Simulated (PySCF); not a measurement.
# Cyclobutanone (C4H6O): spin-spin couplings and electronic excitations at several levels of theory, part 2 of 2

PySCF 2.14.0. Atoms count from 0. The steps go on from the part before.

### Step 8. TDDFT and polarisability: PBE0/def2-SVPD

Job settings and geometry (Å):

```
{"job": {"kind": "uv", "xc": "PBE0", "basis": "def2-SVPD", "ip": true}, "charge": 0, "multiplicity": 1}
O      2.339650    -0.170652     0.042534
C      1.150189    -0.061999     0.056149
C      0.173399     0.948570    -0.541501
C     -0.979685     0.002583    -0.128475
C      0.016116    -0.914933     0.621192
H      0.197273     1.910634    -0.003767
H      0.313635     1.155597    -1.613940
H     -1.765540     0.455193     0.490751
H     -1.456692    -0.492221    -0.985855
H     -0.036362    -0.853045     1.720599
H      0.048023    -1.979731     0.342304
```

Level: TDDFT PBE0/def2-SVPD, vertical, gas phase, core orbitals frozen in the response.

Standard output:

```text
coarse grid: 9152 points
cycle   1  E = -230.6601663760  dE =  6.522e-01  |g| = 7.085e-01  |ddm| = 4.128e+00
cycle   2  E = -230.3296280512  dE =  3.305e-01  |g| = 1.484e+00  |ddm| = 2.336e+00
cycle   3  E = -230.7617015468  dE = -4.321e-01  |g| = 1.431e-01  |ddm| = 1.725e+00
cycle   4  E = -230.7663612303  dE = -4.660e-03  |g| = 4.919e-02  |ddm| = 2.126e-01
cycle   5  E = -230.7669414363  dE = -5.802e-04  |g| = 5.771e-03  |ddm| = 6.861e-02
cycle   6  E = -230.7669474722  dE = -6.036e-06  |g| = 2.333e-03  |ddm| = 1.096e-02
final grid: 88272 points
cycle   7  E = -230.8084283104  dE =  8.291e-07  |g| = 1.332e-02  |ddm| = 9.435e-02
cycle   8  E = -230.8083209648  dE =  1.073e-04  |g| = 2.688e-02  |ddm| = 3.814e-02
cycle   9  E = -230.8084640652  dE = -1.431e-04  |g| = 1.805e-03  |ddm| = 2.561e-02
cycle  10  E = -230.8084648055  dE = -7.403e-07  |g| = 1.251e-04  |ddm| = 1.986e-03
cycle  11  E = -230.8084648094  dE = -3.891e-09  |g| = 2.516e-05  |ddm| = 4.599e-04
cycle  12  E = -230.8084648095  dE = -1.240e-10  |g| = 1.311e-05  |ddm| = 8.306e-05
converged SCF energy = -230.8084648095

Static polarisability (au): isotropic 49.042, principal 39.906 51.607 55.612

Singlet excitations
state   eV       nm        f      main configurations
  1   4.2775    289.9   0.00000   H->L 0.98
  2   6.7951    182.5   0.04046   H->L+1 0.96
  3   7.4295    166.9   0.00008   H->L+2 0.94
  4   7.5575    164.1   0.00069   H-2->L 0.99
  5   7.6232    162.6   0.00366   H->L+3 0.65, H-1->L 0.32
  6   7.7103    160.8   0.00206   H-3->L 0.95
  7   7.9528    155.9   0.03875   H-1->L 0.61, H->L+3 0.32
  8   8.0807    153.4   0.00051   H->L+4 0.96
  9   8.6528    143.3   0.05319   H->L+5 0.97
 10   9.0130    137.6   0.01513   H->L+6 0.91

Triplet excitations (Tamm-Dancoff, eV): 3.7038 5.9432 6.6834 7.1617
Vertical ionisation energy (delta-SCF) = 9.5034 eV
```

Wall time 27 s (1 thread, shared host).

This run: HOMO -7.25 eV, LUMO -0.77 eV; lowest singlet 4.28 eV.

### Step 9. TDDFT and polarisability: BHandHLYP/def2-SVPD

Settings changed since step 8:

```diff
@@ -1,2 +1,2 @@
-{"job": {"kind": "uv", "xc": "PBE0", "basis": "def2-SVPD", "ip": true}, "charge": 0, "multiplicity": 1}
+{"job": {"kind": "uv", "xc": "BHandHLYP", "basis": "def2-SVPD", "ip": true}, "charge": 0, "multiplicity": 1}
 O      2.339650    -0.170652     0.042534
```

Level: TDDFT BHandHLYP/def2-SVPD, vertical, gas phase, core orbitals frozen in the response.

Standard output:

```text
coarse grid: 9152 points
cycle   1  E = -230.7876392435  dE =  8.022e-01  |g| = 7.053e-01  |ddm| = 4.076e+00
cycle   2  E = -230.6578218269  dE =  1.298e-01  |g| = 1.127e+00  |ddm| = 1.734e+00
cycle   3  E = -230.8957720061  dE = -2.380e-01  |g| = 6.678e-02  |ddm| = 1.099e+00
cycle   4  E = -230.8967113621  dE = -9.394e-04  |g| = 3.880e-02  |ddm| = 1.214e-01
cycle   5  E = -230.8971095886  dE = -3.982e-04  |g| = 4.615e-03  |ddm| = 6.022e-02
cycle   6  E = -230.8971178180  dE = -8.229e-06  |g| = 1.735e-03  |ddm| = 1.117e-02
final grid: 88272 points
cycle   7  E = -230.9312120081  dE = -1.326e-05  |g| = 3.435e-03  |ddm| = 6.097e-02
cycle   8  E = -230.9312100328  dE =  1.975e-06  |g| = 4.887e-03  |ddm| = 9.891e-03
cycle   9  E = -230.9312147936  dE = -4.761e-06  |g| = 4.247e-04  |ddm| = 4.638e-03
cycle  10  E = -230.9312148363  dE = -4.268e-08  |g| = 1.708e-04  |ddm| = 6.435e-04
cycle  11  E = -230.9312148437  dE = -7.454e-09  |g| = 2.452e-05  |ddm| = 3.164e-04
cycle  12  E = -230.9312148440  dE = -2.652e-10  |g| = 7.902e-06  |ddm| = 7.734e-05
converged SCF energy = -230.9312148440

Static polarisability (au): isotropic 47.715, principal 39.251 49.750 54.143

Singlet excitations
state   eV       nm        f      main configurations
  1   4.4727    277.2   0.00000   H->L 0.92
  2   7.4836    165.7   0.04316   H->L+1 0.81, H->L+2 0.15
  3   8.1642    151.9   0.00221   H->L+2 0.76, H->L+1 0.15
  4   8.2877    149.6   0.01454   H-3->L 0.67, H->L+3 0.14, H-1->L 0.10
  5   8.3540    148.4   0.00056   H-2->L 0.89
  6   8.3650    148.2   0.00656   H->L+3 0.50, H-3->L 0.22, H-1->L 0.21
  7   8.7922    141.0   0.07845   H-1->L 0.64, H->L+3 0.32
  8   8.8086    140.8   0.00077   H->L+4 0.68, H->L+5 0.16
  9   9.4123    131.7   0.05623   H->L+5 0.74, H->L+4 0.20
 10   9.5228    130.2   0.00303   H-1->L+1 0.92

Triplet excitations (Tamm-Dancoff, eV): 3.9347 5.9468 7.3523 7.7287
Vertical ionisation energy (delta-SCF) = 9.5048 eV
```

Run time: 27 s. Hardware: 1 thread, shared host.

Key values: HOMO -8.72 eV, LUMO 0.43 eV; lowest singlet 4.47 eV.

### Step 10. TDDFT and polarisability: CAM-B3LYP/def2-SVPD

Settings changed since step 9:

```diff
@@ -1,2 +1,2 @@
-{"job": {"kind": "uv", "xc": "BHandHLYP", "basis": "def2-SVPD", "ip": true}, "charge": 0, "multiplicity": 1}
+{"job": {"kind": "uv", "xc": "CAM-B3LYP", "basis": "def2-SVPD", "ip": true}, "charge": 0, "multiplicity": 1}
 O      2.339650    -0.170652     0.042534
```

Method: TDDFT CAM-B3LYP/def2-SVPD, vertical, gas phase, core orbitals frozen in the response.

Standard output:

```text
coarse grid: 9152 points
cycle   1  E = -230.7829356632  dE =  7.921e-01  |g| = 7.541e-01  |ddm| = 4.262e+00
cycle   2  E = -230.5711224859  dE =  2.118e-01  |g| = 1.340e+00  |ddm| = 1.866e+00
cycle   3  E = -230.9023657479  dE = -3.312e-01  |g| = 7.683e-02  |ddm| = 1.210e+00
cycle   4  E = -230.9035540532  dE = -1.188e-03  |g| = 4.107e-02  |ddm| = 1.399e-01
cycle   5  E = -230.9039771128  dE = -4.231e-04  |g| = 5.397e-03  |ddm| = 5.987e-02
cycle   6  E = -230.9039864125  dE = -9.300e-06  |g| = 1.674e-03  |ddm| = 1.312e-02
final grid: 88272 points
cycle   7  E = -230.9564914953  dE = -2.179e-05  |g| = 4.226e-03  |ddm| = 7.018e-02
cycle   8  E = -230.9564872660  dE =  4.229e-06  |g| = 6.493e-03  |ddm| = 1.171e-02
cycle   9  E = -230.9564953841  dE = -8.118e-06  |g| = 5.987e-04  |ddm| = 5.640e-03
cycle  10  E = -230.9564954605  dE = -7.636e-08  |g| = 1.609e-04  |ddm| = 8.506e-04
cycle  11  E = -230.9564954668  dE = -6.367e-09  |g| = 1.911e-05  |ddm| = 3.440e-04
cycle  12  E = -230.9564954670  dE = -1.417e-10  |g| = 7.987e-06  |ddm| = 6.376e-05
converged SCF energy = -230.9564954670

Static polarisability (au): isotropic 48.782, principal 40.022 50.973 55.352

Singlet excitations
state   eV       nm        f      main configurations
  1   4.3043    288.0   0.00000   H->L 0.95
  2   7.0313    176.3   0.03766   H->L+1 0.78, H->L+2 0.19
  3   7.7611    159.8   0.00191   H->L+2 0.72, H->L+1 0.18
  4   7.8727    157.5   0.00069   H-2->L 0.96
  5   7.9484    156.0   0.01291   H-3->L 0.45, H->L+3 0.33, H-1->L 0.18
  6   8.0035    154.9   0.00122   H-3->L 0.49, H->L+3 0.33, H-1->L 0.13
  7   8.3614    148.3   0.04887   H-1->L 0.66, H->L+3 0.29
  8   8.3717    148.1   0.00058   H->L+4 0.78, H->L+5 0.12
  9   8.9955    137.8   0.04186   H->L+5 0.78, H->L+4 0.13
 10   9.1874    135.0   0.00135   H-1->L+1 0.93

Triplet excitations (Tamm-Dancoff, eV): 3.7726 6.0568 6.9060 7.4433
Vertical ionisation energy (delta-SCF) = 9.6483 eV
```

It took 29 s on 1 thread, shared host.

In short: HOMO -8.69 eV, LUMO 0.42 eV; lowest singlet 4.30 eV.

### Step 11. Excited states and response: wB97X-D/def2-SVPD

Settings changed since step 10:

```diff
@@ -1,2 +1,2 @@
-{"job": {"kind": "uv", "xc": "CAM-B3LYP", "basis": "def2-SVPD", "ip": true}, "charge": 0, "multiplicity": 1}
+{"job": {"kind": "uv", "xc": "wB97X-D", "basis": "def2-SVPD", "ip": true}, "charge": 0, "multiplicity": 1}
 O      2.339650    -0.170652     0.042534
```

With the program's defaults for keys left out, this is: TDDFT wB97X-D/def2-SVPD, vertical, gas phase, core orbitals frozen in the response.

Standard output:

```text
coarse grid: 9152 points
cycle   1  E = -230.8323595558  dE =  8.286e-01  |g| = 7.602e-01  |ddm| = 4.063e+00
cycle   2  E = -230.6755354064  dE =  1.568e-01  |g| = 1.239e+00  |ddm| = 1.882e+00
cycle   3  E = -230.9549142959  dE = -2.794e-01  |g| = 5.873e-02  |ddm| = 1.169e+00
cycle   4  E = -230.9556785125  dE = -7.642e-04  |g| = 3.246e-02  |ddm| = 1.149e-01
cycle   5  E = -230.9559524962  dE = -2.740e-04  |g| = 5.878e-03  |ddm| = 5.829e-02
cycle   6  E = -230.9559658808  dE = -1.338e-05  |g| = 1.557e-03  |ddm| = 1.816e-02
cycle   7  E = -230.9559669915  dE = -1.111e-06  |g| = 6.431e-04  |ddm| = 6.320e-03
final grid: 88272 points
cycle   8  E = -230.9982672238  dE = -8.200e-05  |g| = 3.321e-03  |ddm| = 1.205e-01
cycle   9  E = -230.9982689900  dE = -1.766e-06  |g| = 2.833e-03  |ddm| = 1.522e-02
cycle  10  E = -230.9982703794  dE = -1.389e-06  |g| = 1.030e-03  |ddm| = 3.519e-03
cycle  11  E = -230.9982705846  dE = -2.052e-07  |g| = 3.136e-04  |ddm| = 1.656e-03
cycle  12  E = -230.9982706119  dE = -2.727e-08  |g| = 5.237e-05  |ddm| = 6.307e-04
cycle  13  E = -230.9982706136  dE = -1.659e-09  |g| = 1.766e-05  |ddm| = 1.843e-04
cycle  14  E = -230.9982706138  dE = -2.594e-10  |g| = 5.917e-06  |ddm| = 8.664e-05
converged SCF energy = -230.9982706138

Static polarisability (au): isotropic 48.744, principal 39.931 50.959 55.342

Singlet excitations
state   eV       nm        f      main configurations
  1   4.3086    287.8   0.00001   H->L 0.96
  2   7.3340    169.1   0.03980   H->L+1 0.73, H->L+2 0.23
  3   7.8270    158.4   0.00085   H-2->L 0.98
  4   7.9303    156.3   0.00686   H-3->L 0.93
  5   8.0476    154.1   0.00357   H->L+2 0.66, H->L+1 0.22
  6   8.1233    152.6   0.03133   H-1->L 0.69, H->L+3 0.25
  7   8.4961    145.9   0.01970   H->L+3 0.68, H-1->L 0.25
  8   8.6622    143.1   0.00054   H->L+4 0.74, H->L+5 0.17
  9   9.2800    133.6   0.01993   H->L+5 0.62, H->L+4 0.15, H->L+10 0.10
 10   9.4094    131.8   0.03493   H->L+6 0.69, H-5->L 0.12, H->L+5 0.10

Triplet excitations (Tamm-Dancoff, eV): 3.8065 6.1354 7.2282 7.4296
Vertical ionisation energy (delta-SCF) = 9.5718 eV
```

Wall time 30 s (1 thread, shared host).

Key values: HOMO -9.14 eV, LUMO 1.11 eV; lowest singlet 4.31 eV.

### Step 12. TDDFT and polarisability: LC-wPBE/def2-SVPD

Settings changed since step 11:

```diff
@@ -1,2 +1,2 @@
-{"job": {"kind": "uv", "xc": "wB97X-D", "basis": "def2-SVPD", "ip": true}, "charge": 0, "multiplicity": 1}
+{"job": {"kind": "uv", "xc": "LC-wPBE", "basis": "def2-SVPD", "ip": true}, "charge": 0, "multiplicity": 1}
 O      2.339650    -0.170652     0.042534
```

Level: TDDFT LC-wPBE/def2-SVPD, vertical, gas phase, core orbitals frozen in the response.

Standard output:

```text
coarse grid: 9152 points
cycle   1  E = -230.7514691560  dE =  9.313e-01  |g| = 7.834e-01  |ddm| = 4.073e+00
cycle   2  E = -230.6422758825  dE =  1.092e-01  |g| = 1.169e+00  |ddm| = 1.706e+00
cycle   3  E = -230.8846389821  dE = -2.424e-01  |g| = 4.626e-02  |ddm| = 1.040e+00
cycle   4  E = -230.8853683995  dE = -7.294e-04  |g| = 2.398e-02  |ddm| = 1.078e-01
cycle   5  E = -230.8855503632  dE = -1.820e-04  |g| = 6.968e-03  |ddm| = 5.176e-02
cycle   6  E = -230.8855712938  dE = -2.093e-05  |g| = 1.743e-03  |ddm| = 2.133e-02
cycle   7  E = -230.8855734296  dE = -2.136e-06  |g| = 4.516e-04  |ddm| = 7.959e-03
final grid: 88272 points
cycle   8  E = -230.9342696292  dE = -1.701e-05  |g| = 4.035e-03  |ddm| = 6.474e-02
cycle   9  E = -230.9342686134  dE =  1.016e-06  |g| = 4.898e-03  |ddm| = 1.230e-02
cycle  10  E = -230.9342732848  dE = -4.671e-06  |g| = 5.392e-04  |ddm| = 4.326e-03
cycle  11  E = -230.9342733705  dE = -8.572e-08  |g| = 1.427e-04  |ddm| = 7.902e-04
cycle  12  E = -230.9342733767  dE = -6.168e-09  |g| = 2.067e-05  |ddm| = 4.092e-04
cycle  13  E = -230.9342733770  dE = -3.067e-10  |g| = 1.018e-05  |ddm| = 8.481e-05
converged SCF energy = -230.9342733770

Static polarisability (au): isotropic 47.455, principal 39.100 49.296 53.968

Singlet excitations
state   eV       nm        f      main configurations
  1   4.3025    288.2   0.00001   H->L 0.92
  2   7.7064    160.9   0.03594   H->L+1 0.54, H->L+2 0.37
  3   8.2563    150.2   0.00792   H-3->L 0.88
  4   8.2642    150.0   0.00101   H-2->L 0.93
  5   8.5301    145.3   0.00720   H->L+2 0.44, H->L+1 0.35, H->L+10 0.10
  6   8.5571    144.9   0.06157   H-1->L 0.70, H->L+3 0.21
  7   8.9907    137.9   0.01564   H->L+3 0.67, H-1->L 0.23
  8   9.0580    136.9   0.00051   H->L+5 0.51, H->L+4 0.36
  9   9.6510    128.5   0.00041   H->L+6 0.28, H->L+4 0.25, H->L+10 0.19
 10   9.8318    126.1   0.00402   H-1->L+1 0.84

Triplet excitations (Tamm-Dancoff, eV): 3.7223 6.0917 7.5354 7.6261
Vertical ionisation energy (delta-SCF) = 9.7194 eV
```

Wall time 38 s (1 thread, shared host).

In short: HOMO -9.97 eV, LUMO 1.67 eV; lowest singlet 4.30 eV.

### Step 13. Ultraviolet spectrum: PBE0/6-31G*

Settings changed since step 12:

```diff
@@ -1,2 +1,2 @@
-{"job": {"kind": "uv", "xc": "LC-wPBE", "basis": "def2-SVPD", "ip": true}, "charge": 0, "multiplicity": 1}
+{"job": {"kind": "uv", "xc": "PBE0", "basis": "6-31G*"}, "charge": 0, "multiplicity": 1}
 O      2.339650    -0.170652     0.042534
```

Method: TDDFT PBE0/6-31G*, vertical, gas phase, core orbitals frozen in the response.

Standard output:

```text
coarse grid: 9152 points
cycle   1  E = -230.8838646175  dE =  7.005e-01  |g| = 7.441e-01  |ddm| = 3.074e+00
cycle   2  E = -230.5595551803  dE =  3.243e-01  |g| = 1.490e+00  |ddm| = 2.092e+00
cycle   3  E = -230.9947758361  dE = -4.352e-01  |g| = 1.622e-01  |ddm| = 1.532e+00
cycle   4  E = -231.0009714795  dE = -6.196e-03  |g| = 4.658e-02  |ddm| = 1.899e-01
cycle   5  E = -231.0014794612  dE = -5.080e-04  |g| = 7.324e-03  |ddm| = 4.419e-02
cycle   6  E = -231.0014898567  dE = -1.040e-05  |g| = 2.842e-03  |ddm| = 7.162e-03
cycle   7  E = -231.0014917046  dE = -1.848e-06  |g| = 5.870e-04  |ddm| = 3.908e-03
final grid: 88272 points
cycle   8  E = -230.9584923703  dE = -2.303e-06  |g| = 1.118e-02  |ddm| = 1.947e-02
cycle   9  E = -230.9584194301  dE =  7.294e-05  |g| = 2.219e-02  |ddm| = 2.528e-02
cycle  10  E = -230.9585186763  dE = -9.925e-05  |g| = 1.595e-03  |ddm| = 1.720e-02
cycle  11  E = -230.9585192539  dE = -5.777e-07  |g| = 1.161e-04  |ddm| = 1.450e-03
cycle  12  E = -230.9585192569  dE = -2.924e-09  |g| = 3.647e-05  |ddm| = 1.580e-04
cycle  13  E = -230.9585192571  dE = -2.836e-10  |g| = 1.467e-05  |ddm| = 5.147e-05
converged SCF energy = -230.9585192571

Static polarisability (au): isotropic 40.862, principal 33.908 42.645 46.032

Singlet excitations
state   eV       nm        f      main configurations
  1   4.2982    288.5   0.00002   H->L 0.98
  2   7.7376    160.2   0.00064   H-2->L 0.99
  3   7.8183    158.6   0.00426   H-3->L 0.97
  4   8.1307    152.5   0.02453   H-1->L 0.92
  5   8.3857    147.9   0.04088   H->L+1 0.99
  6   9.0521    137.0   0.00194   H->L+2 0.91
  7   9.1068    136.1   0.00017   H->L+3 0.93
  8   9.5433    129.9   0.01932   H-4->L 0.55, H->L+4 0.40
  9   9.5897    129.3   0.01991   H-6->L 0.76, H-5->L 0.15
 10   9.7602    127.0   0.12521   H-5->L 0.76, H-6->L 0.16

Triplet excitations (Tamm-Dancoff, eV): 3.7007 5.9518 7.2370 7.4009
```

Wall time 6.3 s (1 thread, shared host).

Key values: HOMO -6.87 eV, LUMO -0.31 eV; lowest singlet 4.30 eV.

### Step 14. Ultraviolet spectrum: PBE0/def2-SVP

Settings changed since step 13:

```diff
@@ -1,2 +1,2 @@
-{"job": {"kind": "uv", "xc": "PBE0", "basis": "6-31G*"}, "charge": 0, "multiplicity": 1}
+{"job": {"kind": "uv", "xc": "PBE0", "basis": "def2-SVP"}, "charge": 0, "multiplicity": 1}
 O      2.339650    -0.170652     0.042534
```

Level: TDDFT PBE0/def2-SVP, vertical, gas phase, core orbitals frozen in the response.

Standard output:

```text
coarse grid: 9152 points
cycle   1  E = -230.6376298609  dE =  6.630e-01  |g| = 7.372e-01  |ddm| = 3.484e+00
cycle   2  E = -230.2930708795  dE =  3.446e-01  |g| = 1.519e+00  |ddm| = 3.087e+00
cycle   3  E = -230.7470019559  dE = -4.539e-01  |g| = 1.460e-01  |ddm| = 2.305e+00
cycle   4  E = -230.7519300580  dE = -4.928e-03  |g| = 5.030e-02  |ddm| = 1.935e-01
cycle   5  E = -230.7525333364  dE = -6.033e-04  |g| = 6.944e-03  |ddm| = 5.052e-02
cycle   6  E = -230.7525424403  dE = -9.104e-06  |g| = 2.748e-03  |ddm| = 7.949e-03
final grid: 88272 points
cycle   7  E = -230.7940754337  dE =  6.045e-06  |g| = 1.395e-02  |ddm| = 3.441e-02
cycle   8  E = -230.7939590560  dE =  1.164e-04  |g| = 2.795e-02  |ddm| = 3.843e-02
cycle   9  E = -230.7941150570  dE = -1.560e-04  |g| = 1.813e-03  |ddm| = 2.664e-02
cycle  10  E = -230.7941158163  dE = -7.592e-07  |g| = 1.137e-04  |ddm| = 1.659e-03
cycle  11  E = -230.7941158193  dE = -3.070e-09  |g| = 2.432e-05  |ddm| = 2.149e-04
cycle  12  E = -230.7941158194  dE = -1.073e-10  |g| = 1.336e-05  |ddm| = 4.000e-05
converged SCF energy = -230.7941158194

Static polarisability (au): isotropic 41.922, principal 34.684 44.135 46.946

Singlet excitations
state   eV       nm        f      main configurations
  1   4.2979    288.5   0.00002   H->L 0.98
  2   7.6312    162.5   0.04723   H->L+1 0.97
  3   7.7266    160.5   0.00403   H-2->L 0.97
  4   7.8252    158.4   0.00402   H-3->L 0.97
  5   8.0084    154.8   0.01967   H-1->L 0.92
  6   8.4810    146.2   0.00000   H->L+2 0.96
  7   8.8152    140.6   0.00001   H->L+4 0.92
  8   8.8982    139.3   0.00386   H->L+3 0.91
  9   9.5308    130.1   0.06798   H-5->L 0.74, H-6->L 0.14
 10   9.6502    128.5   0.00488   H-6->L 0.80, H-5->L 0.09

Triplet excitations (Tamm-Dancoff, eV): 3.6961 5.9379 7.2492 7.3860
```

Run time: 7.9 s. Hardware: 1 thread, shared host.

This run: HOMO -7.05 eV, LUMO -0.50 eV; lowest singlet 4.30 eV.

### Step 15. Side by side: electronic excitations

Excitations and ground-state properties, with basis size and wall time:

| run | lowest singlet (eV) | brightest (eV) | f | gap (eV) | α (Å³) | μ (D) | functions | time |
| --- | --- | --- | --- | --- | --- | --- | --- | --- |
| HF/def2-SVPD | 4.85 | 9.30 | 0.105 | 13.65 | 6.81 | 3.51 | 151 | 6.2 s |
| LDA/def2-SVPD | 4.04 | 7.69 | 0.058 | 3.79 | 7.66 | 3.07 | 151 | 31 s |
| PBE/def2-SVPD | 4.08 | 7.62 | 0.050 | 3.86 | 7.59 | 2.97 | 151 | 54 s |
| B3LYP/def2-SVPD | 4.24 | 8.34 | 0.052 | 5.99 | 7.36 | 3.11 | 151 | 27 s |
| PBE0/def2-SVPD | 4.28 | 8.65 | 0.053 | 6.49 | 7.27 | 3.11 | 151 | 27 s |
| BHandHLYP/def2-SVPD | 4.47 | 8.79 | 0.078 | 9.15 | 7.07 | 3.28 | 151 | 27 s |
| CAM-B3LYP/def2-SVPD | 4.30 | 8.36 | 0.049 | 9.12 | 7.23 | 3.19 | 151 | 29 s |
| wB97X-D/def2-SVPD | 4.31 | 7.33 | 0.040 | 10.25 | 7.22 | 3.17 | 151 | 30 s |
| LC-wPBE/def2-SVPD | 4.30 | 8.56 | 0.062 | 11.64 | 7.03 | 3.18 | 151 | 38 s |
| PBE0/6-31G* | 4.30 | 9.76 | 0.125 | 6.56 | 6.06 | 2.78 | 82 | 6.3 s |
| PBE0/def2-SVP | 4.30 | 9.53 | 0.068 | 6.55 | 6.21 | 2.74 | 100 | 7.9 s |

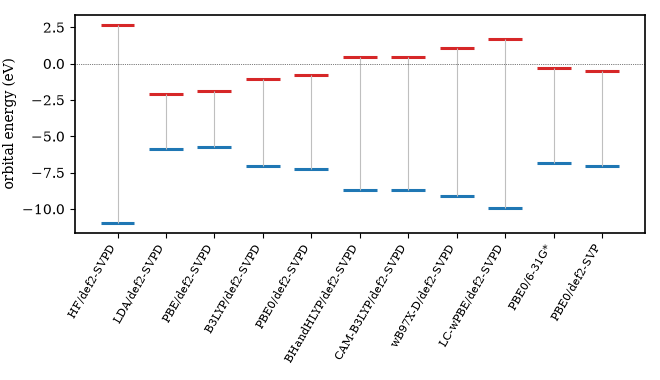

HOMO (blue) and LUMO (red) run by run.

Measured dipole: 2.99 D (gas; NIST CCCBDB Release 22 (SRD 101), experimental dipoles).

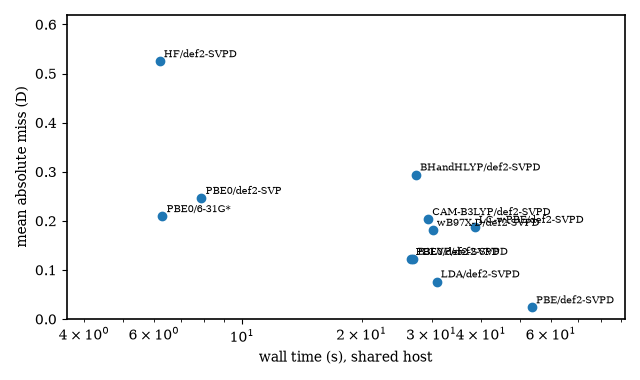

Cost against miss for the measured dipole.

### Step 16. What came out

This closing draws on all 2 parts.

```
                                    quantity                        value
                                 point group                           Cs
        rotational constants (main isotopes)        10.88, 4.84, 3.59 GHz
largest coupling of the table (B3LYP/6-31G*)      ¹J(C,H) C3–H7, 153.5 Hz
               lowest singlet (HF/def2-SVPD)  4.85 eV (256 nm), f = 0.000
    brightest single state of those computed  state 4, 9.30 eV, f = 0.105
                              lowest triplet                      4.31 eV
           vertical ionisation energy (ΔSCF)                      8.47 eV
                 range of the lowest singlet              4.04 to 4.85 eV
```

What this shows: Single values in the summary come from the first run of each kind that ended normally (B3LYP/6-31G*; HF/def2-SVPD), which need not be the best level. Over 6 steps the energy fell by 0.071 eV; of the close pairs, O0–C1 changed most, 1.212 to 1.194 Å. Of the pairs tabulated at B3LYP/6-31G*, C3–H7 (mean over like pairs) couples most strongly (153.5 Hz; Fermi contact 152.0 Hz). Couplings across rotatable bonds belong to this one conformer; where others are populated, the observed values are averages. The 3 measured couplings differ from the computed sizes by 10.3 Hz on average; vibrational averaging and surroundings are not included. The lowest singlet, at 4.85 eV, is HOMO→LUMO+2 0.61, HOMO→LUMO+5 0.21 and is dark; of the 10 states computed, the strongest absorption comes from state 4 at 9.30 eV. The lowest triplet lies 0.54 eV below the lowest singlet (triplets in Tamm-Dancoff, singlets in full TDDFT). At HF/def2-SVPD, the highest states lie near or above the ionisation energy, where they hang on the basis. The dipole moment, 3.51 D, compares with 2.99 D measured (one conformer here). The lowest singlet runs from 4.04 eV (LDA/def2-SVPD) to 4.85 eV (HF/def2-SVPD), while the orbital gap spans 3.79 to 13.65 eV. The lowest state need not be the same one in every run. The runs solved for a few states only, so the brightest column depends on that window. For the measured dipole, PBE/def2-SVPD misses least (0.02 D, 54 s) and HF/def2-SVPD most (0.52 D, 6.2 s). Couplings from bases without tight functions are rough. One molecule ranks no method: errors cancel, and vibration and temperature are missing from all runs.
